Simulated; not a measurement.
# Vibrational modes of Sn

Sn (space group I4₁/amd, No. 141). The arrows show how the atoms move in two of the vibrations at the zone centre; half a period later all arrows turn round. Modes computed with RPBE by linear response (a plane-wave cutoff of 420 eV and 18 × 18 × 18 k-points), at the computed lattice constants.

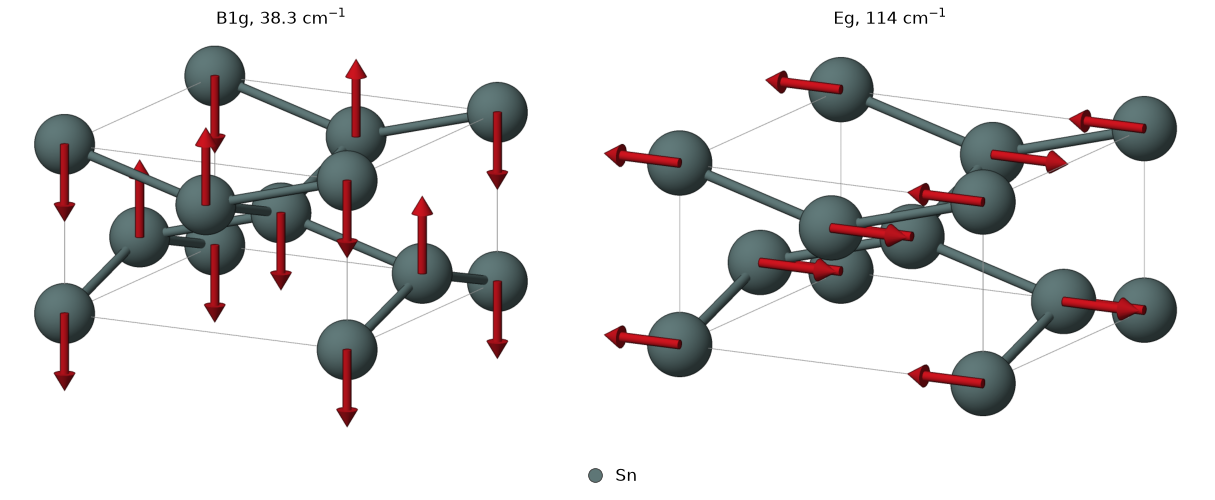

The B1g mode at 38.3 cm⁻¹. The Eg mode at 114 cm⁻¹ is twofold, so the motion can also point elsewhere.

Measured cost: 1.9 min on 4 threads of Arm Neoverse N1, shared host (DFPT phonons, RPBE, Sn, 2 atoms, k-mesh 18×18×18, cutoff 420 eV).
